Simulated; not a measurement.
Geometry relaxation, with input and output: C$_{2}$H$_{4}$BN

The run: geometry relaxation of C$_{2}$H$_{4}$BN. Method and program: RKS PBE0-D4/def2-TZVP.

Figures and captions count atoms from 1; the log counts them from 0 in places.

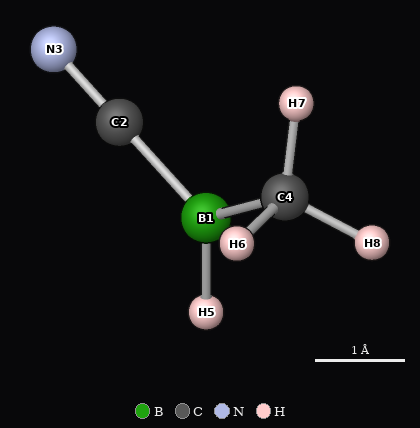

**Figure 1.** The structure as given in the input (ball-and-stick view, seen at a tilt; atoms are numbered from 1 in the order of the input). Bond lengths as drawn: B–C 1.54 to 1.56 Å, B–H 1.22 Å, C–H 1.11 to 1.12 Å and C–N 1.18 Å.

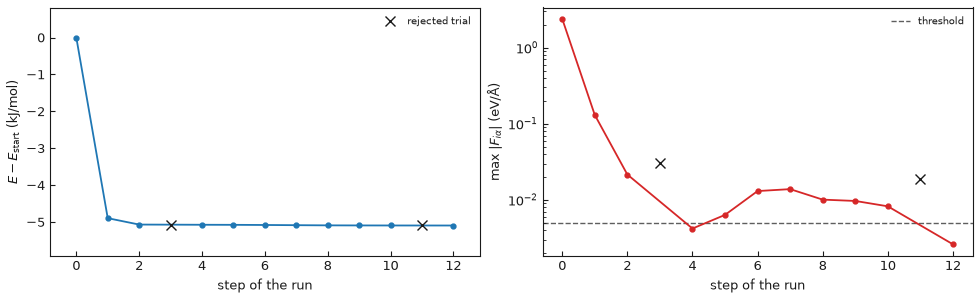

**Figure 2.** Progress of the relaxation, step by step (the first geometry is step 0 here and step 1 in the log).

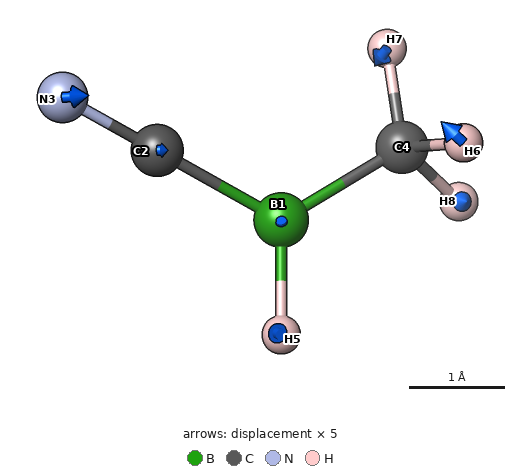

**Figure 3.** The starting structure with the displacements as blue arrows, magnified 5 times (ball-and-stick view, seen at a tilt). The two geometries are laid on each other by the best rigid fit. Over 12 geometry steps the energy falls by 5.09 kJ/mol. Largest force component: 2.4 eV/Å at the start, 0.0026 eV/Å at the end. The line search rejected the trial steps at points 3, 11 (counted from 0) and went back. H6 moves most after the best rigid fit: 0.068 Å. Largest moves by element: H 0.068 Å, N 0.061 Å, C 0.026 Å, B 0.019 Å. Among the contacts that change: B1–H5 1.217 → 1.193 Å, C2–N3 1.176 → 1.153 Å, C4–H6 1.119 → 1.103 Å, C4–H7 1.106 → 1.090 Å. (Atoms are counted from 1 in the order of the input.)

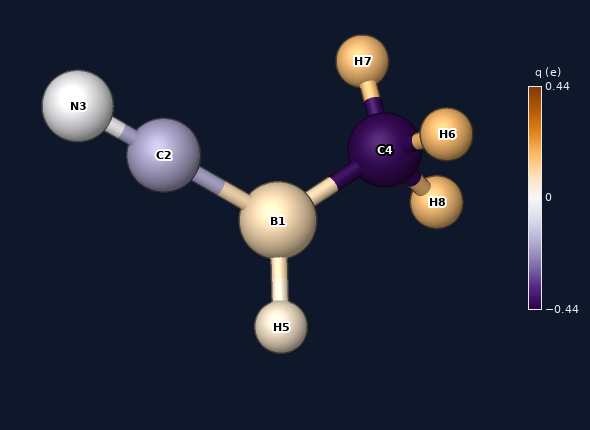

**Figure 4.** Mulliken charges, as the colour of each atom (ball-and-stick view, seen at a tilt; atoms are numbered from 1 in the order of the input). By element: B +0.09, C −0.42 to −0.18, N −0.02 and H +0.05 to +0.16 e.

The input and output of the run follow.

Input file:
```yaml
crystal:
  periodic: [false, false, false]
  atoms:
    - {symbol: B, position_ang: [0.222199, 0.280966, -0.552129]}
    - {symbol: C, position_ang: [1.658269, -0.228355, -0.315580]}
    - {symbol: N, position_ang: [2.752963, -0.619748, -0.138192]}
    - {symbol: C, position_ang: [-0.949666, -0.077806, 0.406667]}
    - {symbol: H, position_ang: [0.061169, 1.023945, -1.501854]}
    - {symbol: H, position_ang: [-1.064603, 0.825423, 1.057552]}
    - {symbol: H, position_ang: [-0.780341, -0.940836, 1.076942]}
    - {symbol: H, position_ang: [-1.921537, -0.169509, -0.118918]}
basis:
  gaussian: {orbitals: def2-TZVP}
hamiltonian: {xc: pbe0, dispersion: d4}
relax: {f_tol: 0.005, max_steps: 200}
```

Launch command:
```bash
dft run in.yaml --threads 2 --pin off --events-out ev --progress --plain --max-ram 4352MiB
```

The program's output:
```
Functional definition: PBE0
  name "PBE0"
  cite "Adamo & Barone, J. Chem. Phys. 110, 6158 (1999) doi:10.1063/1.478522"
  cite "Perdew, Burke & Ernzerhof, Phys. Rev. Lett. 77, 3865 (1996) doi:10.1103/PhysRevLett.77.3865"
  parent pbe
  parameter a = 0.25
  parameter kappa = 0.804
  parameter beta = 0.06672455060314922
  exchange = (1 - a)*pbe_x(kappa = kappa, mu = beta*pi^2/3) + a*exact_x
  correlation = pbe_c(beta = beta)
860 factors; their error is unknown
mean field evaluation 1: about -4294.6998 eV, gradient 5.4e1 eV
mean field evaluation 2: about -4292.0075 eV, gradient 6.2e1 eV
mean field evaluation 4: about -4300.9584 eV, gradient 3.4e0 eV
mean field evaluation 8: about -4300.9833 eV, gradient 3.8e-2 eV
mean field evaluation 16: about -4300.9838 eV, gradient 2.0e-5 eV
mean field -4300.98382753 eV, -158.0582403503 hartree, gradient 2.0e-5 eV, S^2 0.000000; 0 other end points of the search recorded, 0 dependent functions left out
the calculation of the forces begins
reference -4300.98385491 eV, -158.0582413564 hartree; 14, 14 occupied and 134, 134 virtual orbitals, 860 factors
relax step   1: F+E_penalty+E_count = -4301.07555673 eV  Δ(F+E_penalty+E_count) = +0.000e0 eV  max|allowed force component| = 2.396e0 eV/Å  Δτ_max = 0.0000 Å  (27 SCF iters, accepted)
these checks for a lower state are left out or cut short: starts, cluster_reference, orbital_swaps, neighbouring_geometries, increment
860 factors; their error is unknown
mean field -4301.03399847 eV, -158.0600840983 hartree, gradient 1.1e-5 eV, S^2 0.000000; 0 other end points of the search recorded, 0 dependent functions left out
[... from here on the field's lines of each further geometry are left out, up to the last ...]
relax step   2: F+E_penalty+E_count = -4301.12628614 eV  Δ(F+E_penalty+E_count) = -5.073e-2 eV  max|allowed force component| = 1.305e-1 eV/Å  Δτ_max = 0.0351 Å  (33 SCF iters, accepted)
relax step   3: F+E_penalty+E_count = -4301.12808314 eV  Δ(F+E_penalty+E_count) = -1.797e-3 eV  max|allowed force component| = 2.150e-2 eV/Å  Δτ_max = 0.0088 Å  (34 SCF iters, accepted)
relax step   4: F+E_penalty+E_count = -4301.12807143 eV  Δ(F+E_penalty+E_count) = +1.171e-5 eV  max|allowed force component| = 3.088e-2 eV/Å  Δτ_max = 0.0064 Å  (33 SCF iters, rejected (line search))
relax step   5: F+E_penalty+E_count = -4301.12813911 eV  Δ(F+E_penalty+E_count) = -5.597e-5 eV  max|allowed force component| = 4.190e-3 eV/Å  Δτ_max = 0.0031 Å  (34 SCF iters, accepted)
relax step   6: F+E_penalty+E_count = -4301.12815925 eV  Δ(F+E_penalty+E_count) = -2.015e-5 eV  max|allowed force component| = 6.333e-3 eV/Å  Δτ_max = 0.0029 Å  (34 SCF iters, accepted)
relax step   7: F+E_penalty+E_count = -4301.12820037 eV  Δ(F+E_penalty+E_count) = -4.112e-5 eV  max|allowed force component| = 1.303e-2 eV/Å  Δτ_max = 0.0081 Å  (33 SCF iters, accepted)
relax step   8: F+E_penalty+E_count = -4301.12825562 eV  Δ(F+E_penalty+E_count) = -5.525e-5 eV  max|allowed force component| = 1.381e-2 eV/Å  Δτ_max = 0.0155 Å  (32 SCF iters, accepted)
relax step   9: F+E_penalty+E_count = -4301.12830629 eV  Δ(F+E_penalty+E_count) = -5.067e-5 eV  max|allowed force component| = 1.005e-2 eV/Å  Δτ_max = 0.0138 Å  (33 SCF iters, accepted)
relax step  10: F+E_penalty+E_count = -4301.12832528 eV  Δ(F+E_penalty+E_count) = -1.898e-5 eV  max|allowed force component| = 9.657e-3 eV/Å  Δτ_max = 0.0060 Å  (33 SCF iters, accepted)
relax step  11: F+E_penalty+E_count = -4301.12833771 eV  Δ(F+E_penalty+E_count) = -1.243e-5 eV  max|allowed force component| = 8.209e-3 eV/Å  Δτ_max = 0.0064 Å  (33 SCF iters, accepted)
relax step  12: F+E_penalty+E_count = -4301.12832654 eV  Δ(F+E_penalty+E_count) = +1.117e-5 eV  max|allowed force component| = 1.903e-2 eV/Å  Δτ_max = 0.0042 Å  (34 SCF iters, rejected (line search))
the calculation of the forces begins
reference -4301.03588193 eV, -158.0601533142 hartree; 14, 14 occupied and 134, 134 virtual orbitals, 860 factors
relax step  13: F+E_penalty+E_count = -4301.12834824 eV  Δ(F+E_penalty+E_count) = -1.054e-5 eV  max|allowed force component| = 2.600e-3 eV/Å  Δτ_max = 0.0016 Å  (34 SCF iters, accepted)
860 factors; their error is unknown
mean field -4301.03585482 eV, -158.0601523179 hartree, gradient 1.1e-5 eV, S^2 0.000000; 1 other end points of the search recorded, 0 dependent functions left out
the calculation of the forces begins
reference -4301.03588193 eV, -158.0601533142 hartree; 14, 14 occupied and 134, 134 virtual orbitals, 860 factors
Total energy: -4301.12837536 eV, -158.0635523848 hartree
Atom 0 at     0.210665     0.276682    -0.566859 Å, force     0.000314    -0.002013     0.002600 eV/Å
Atom 1 at     1.640490    -0.214971    -0.302669 Å, force     0.002118    -0.000189    -0.000174 eV/Å
Atom 2 at     2.713576    -0.588259    -0.104227 Å, force    -0.001429     0.000376    -0.000132 eV/Å
Atom 3 at    -0.943203    -0.072278     0.398965 Å, force    -0.000104    -0.000100    -0.000045 eV/Å
Atom 4 at     0.057562     0.978178    -1.520062 Å, force    -0.000617     0.001247    -0.001895 eV/Å
Atom 5 at    -1.009162     0.792779     1.080630 Å, force    -0.000117     0.000194     0.000344 eV/Å
Atom 6 at    -0.776560    -0.950007     1.023548 Å, force    -0.000138     0.000520    -0.000759 eV/Å
Atom 7 at    -1.914915    -0.128044    -0.094837 Å, force    -0.000027    -0.000035     0.000061 eV/Å
Dipole moment:    -0.706309     0.180395     0.015063 e Å
```

Trajectory as extended XYZ (Å, eV, eV/Å), 13 frames, from step=1 to step=13:
```
8
Properties=species:S:1:pos:R:3:forces:R:3 step=1 energy=-4301.07556
B     0.2222    0.2810   -0.5521   -0.1429   0.1770  -0.2021
C     1.6583   -0.2284   -0.3156    2.1565  -0.7876   0.3724
N     2.7530   -0.6197   -0.1382   -2.3961   0.8577  -0.3887
C    -0.9497   -0.0778    0.4067   -0.1683   0.0523   0.1863
H     0.0612    1.0239   -1.5019    0.0940  -0.3217   0.3986
H    -1.0646    0.8254    1.0576    0.0582  -0.3971  -0.2670
H    -0.7803   -0.9408    1.0769   -0.0825   0.4063  -0.3417
H    -1.9215   -0.1695   -0.1189    0.4812   0.0131   0.2423
8
Properties=species:S:1:pos:R:3:forces:R:3 step=2 energy=-4301.12629
B     0.2187    0.2832   -0.5541   -0.0394   0.0572  -0.0485
C     1.6472   -0.2278   -0.3122   -0.1185   0.0392  -0.0202
N     2.7186   -0.6140   -0.1338    0.0682  -0.0258   0.0148
C    -0.9421   -0.0741    0.4052   -0.0617   0.0362   0.0520
H     0.0655    1.0138   -1.4934    0.0194  -0.0960   0.1121
H    -1.0568    0.8164    1.0545    0.0170  -0.1305  -0.0864
H    -0.7695   -0.9316    1.0620   -0.0135   0.1109  -0.0943
H    -1.9032   -0.1717   -0.1138    0.1286   0.0087   0.0704
8
Properties=species:S:1:pos:R:3:forces:R:3 step=3 energy=-4301.12808
B     0.2172    0.2861   -0.5533   -0.0071  -0.0198  -0.0125
C     1.6434   -0.2265   -0.3109   -0.0175   0.0163  -0.0019
N     2.7145   -0.6145   -0.1315    0.0132  -0.0076   0.0053
C    -0.9410   -0.0720    0.4043    0.0002   0.0215   0.0014
H     0.0641    1.0076   -1.4919    0.0043   0.0011   0.0059
H    -1.0553    0.8117    1.0545    0.0003  -0.0069   0.0036
H    -0.7657   -0.9283    1.0548    0.0060  -0.0043   0.0007
H    -1.8987   -0.1701   -0.1114    0.0006  -0.0002  -0.0024
8
Properties=species:S:1:pos:R:3:forces:R:3 step=4 energy=-4301.12807 accepted=F
B     0.2153    0.2816   -0.5574    0.0099   0.0309   0.0271
C     1.6423   -0.2260   -0.3106    0.0049  -0.0101  -0.0100
N     2.7141   -0.6107   -0.1274   -0.0049   0.0015   0.0033
C    -0.9410   -0.0719    0.4038   -0.0071  -0.0063  -0.0131
H     0.0640    1.0068   -1.4929   -0.0027  -0.0089  -0.0155
H    -1.0499    0.8103    1.0564    0.0056   0.0022   0.0035
H    -0.7660   -0.9300    1.0516    0.0018  -0.0074   0.0054
H    -1.9005   -0.1660   -0.1090   -0.0075  -0.0019  -0.0008
8
Properties=species:S:1:pos:R:3:forces:R:3 step=5 energy=-4301.12814
B     0.2163    0.2846   -0.5552   -0.0004  -0.0002   0.0019
C     1.6426   -0.2261   -0.3107    0.0017   0.0026  -0.0029
N     2.7139   -0.6131   -0.1291   -0.0018  -0.0010   0.0028
C    -0.9410   -0.0717    0.4040   -0.0024   0.0042  -0.0021
H     0.0640    1.0069   -1.4930    0.0008  -0.0013  -0.0035
H    -1.0527    0.8108    1.0560    0.0015  -0.0014   0.0035
H    -0.7651   -0.9291    1.0528    0.0020  -0.0029   0.0006
H    -1.8996   -0.1682   -0.1103   -0.0014   0.0000  -0.0003
8
Properties=species:S:1:pos:R:3:forces:R:3 step=6 energy=-4301.12816
B     0.2157    0.2841   -0.5564    0.0012   0.0063   0.0061
C     1.6421   -0.2256   -0.3104    0.0063  -0.0011  -0.0030
N     2.7133   -0.6120   -0.1271   -0.0041   0.0004   0.0019
C    -0.9410   -0.0715    0.4037   -0.0031  -0.0029  -0.0037
H     0.0638    1.0058   -1.4946   -0.0006  -0.0022  -0.0058
H    -1.0505    0.8098    1.0576    0.0020   0.0010   0.0034
H    -0.7647   -0.9301    1.0510    0.0000  -0.0021   0.0007
H    -1.9004   -0.1664   -0.1092   -0.0016   0.0004   0.0004
8
Properties=species:S:1:pos:R:3:forces:R:3 step=7 energy=-4301.12820
B     0.2146    0.2831   -0.5590    0.0025   0.0130   0.0099
C     1.6413   -0.2239   -0.3095    0.0116  -0.0058  -0.0010
N     2.7122   -0.6090   -0.1220   -0.0070   0.0027  -0.0005
C    -0.9410   -0.0711    0.4029   -0.0038  -0.0115  -0.0057
H     0.0629    1.0021   -1.4993   -0.0027  -0.0032  -0.0068
H    -1.0443    0.8070    1.0619    0.0029   0.0035   0.0020
H    -0.7646   -0.9331    1.0460   -0.0030  -0.0001   0.0004
H    -1.9027   -0.1610   -0.1066   -0.0005   0.0014   0.0018
8
Properties=species:S:1:pos:R:3:forces:R:3 step=8 energy=-4301.12826
B     0.2138    0.2821   -0.5626   -0.0122  -0.0081   0.0118
C     1.6412   -0.2208   -0.3074    0.0138   0.0026  -0.0028
N     2.7121   -0.6031   -0.1134   -0.0125   0.0041  -0.0034
C    -0.9407   -0.0721    0.4010   -0.0075   0.0059  -0.0012
H     0.0579    0.9948   -1.5071    0.0103  -0.0019  -0.0020
H    -1.0310    0.8019    1.0679    0.0029   0.0009   0.0003
H    -0.7684   -0.9392    1.0383    0.0044  -0.0036  -0.0013
H    -1.9065   -0.1495   -0.1023    0.0008   0.0001  -0.0014
8
Properties=species:S:1:pos:R:3:forces:R:3 step=9 energy=-4301.12831
B     0.2120    0.2797   -0.5656   -0.0074   0.0001   0.0070
C     1.6406   -0.2177   -0.3060    0.0101  -0.0040   0.0058
N     2.7116   -0.5966   -0.1065   -0.0095   0.0054  -0.0066
C    -0.9415   -0.0721    0.4000   -0.0056   0.0029  -0.0012
H     0.0570    0.9873   -1.5141    0.0046  -0.0016  -0.0020
H    -1.0198    0.7975    1.0747    0.0026  -0.0052  -0.0042
H    -0.7707   -0.9448    1.0304   -0.0010   0.0021  -0.0018
H    -1.9108   -0.1392   -0.0982    0.0063   0.0003   0.0030
8
Properties=species:S:1:pos:R:3:forces:R:3 step=10 energy=-4301.12832
B     0.2113    0.2786   -0.5663   -0.0022   0.0006   0.0007
C     1.6405   -0.2163   -0.3052    0.0040  -0.0049   0.0097
N     2.7120   -0.5932   -0.1047   -0.0041   0.0040  -0.0064
C    -0.9422   -0.0721    0.3997   -0.0026   0.0026  -0.0020
H     0.0572    0.9833   -1.5171    0.0002  -0.0001  -0.0009
H    -1.0150    0.7954    1.0776    0.0013  -0.0049  -0.0031
H    -0.7728   -0.9472    1.0272   -0.0014   0.0025  -0.0011
H    -1.9125   -0.1344   -0.0967    0.0048   0.0002   0.0032
8
Properties=species:S:1:pos:R:3:forces:R:3 step=11 energy=-4301.12834
B     0.2106    0.2767   -0.5671    0.0023   0.0042  -0.0017
C     1.6407   -0.2150   -0.3041   -0.0057  -0.0039   0.0082
N     2.7130   -0.5892   -0.1031    0.0032   0.0012  -0.0041
C    -0.9429   -0.0725    0.3992   -0.0004   0.0029  -0.0025
H     0.0571    0.9794   -1.5196   -0.0016  -0.0013  -0.0001
H    -1.0096    0.7933    1.0801    0.0004  -0.0033  -0.0015
H    -0.7759   -0.9498    1.0241    0.0001   0.0006   0.0000
H    -1.9145   -0.1289   -0.0950    0.0017  -0.0004   0.0016
8
Properties=species:S:1:pos:R:3:forces:R:3 step=12 energy=-4301.12833 accepted=F
B     0.2106    0.2774   -0.5660    0.0040  -0.0113  -0.0190
C     1.6406   -0.2142   -0.3027   -0.0085   0.0045   0.0084
N     2.7136   -0.5876   -0.1040    0.0084  -0.0028  -0.0006
C    -0.9435   -0.0719    0.3992    0.0054   0.0012   0.0009
H     0.0579    0.9759   -1.5217   -0.0034   0.0053   0.0052
H    -1.0085    0.7919    1.0822   -0.0025   0.0030   0.0047
H    -0.7770   -0.9508    1.0221   -0.0003  -0.0006   0.0019
H    -1.9152   -0.1265   -0.0947   -0.0031   0.0006  -0.0014
8
Properties=species:S:1:pos:R:3:forces:R:3 step=13 energy=-4301.12835
B     0.2107    0.2767   -0.5669    0.0003  -0.0020   0.0026
C     1.6405   -0.2150   -0.3027    0.0021  -0.0002  -0.0002
N     2.7136   -0.5883   -0.1042   -0.0014   0.0004  -0.0001
C    -0.9432   -0.0723    0.3990   -0.0001  -0.0001   0.0000
H     0.0576    0.9782   -1.5201   -0.0006   0.0012  -0.0019
H    -1.0092    0.7928    1.0806   -0.0001   0.0002   0.0003
H    -0.7766   -0.9500    1.0235   -0.0001   0.0005  -0.0008
H    -1.9149   -0.1280   -0.0948    0.0000   0.0000   0.0001
```

Summary:

| quantity | value |
| --- | --- |
| outcome | converged |
| total energy | −4301.1284 eV |
| mean-field energy | −4301.0359 eV |
| dispersion energy | −0.0925 eV |
| SCF solution under orbital rotations | stable |
| largest force (length of the vector) at the end | 0.003 eV/Å |
| dipole moment | 3.50 D |
| hardware | 2 threads of Intel Xeon @ 2.50GHz, 11 GiB of memory available, shared host |
| wall time | 33 s (CPU time 62 s) |
| peak memory | 0.38 GiB |
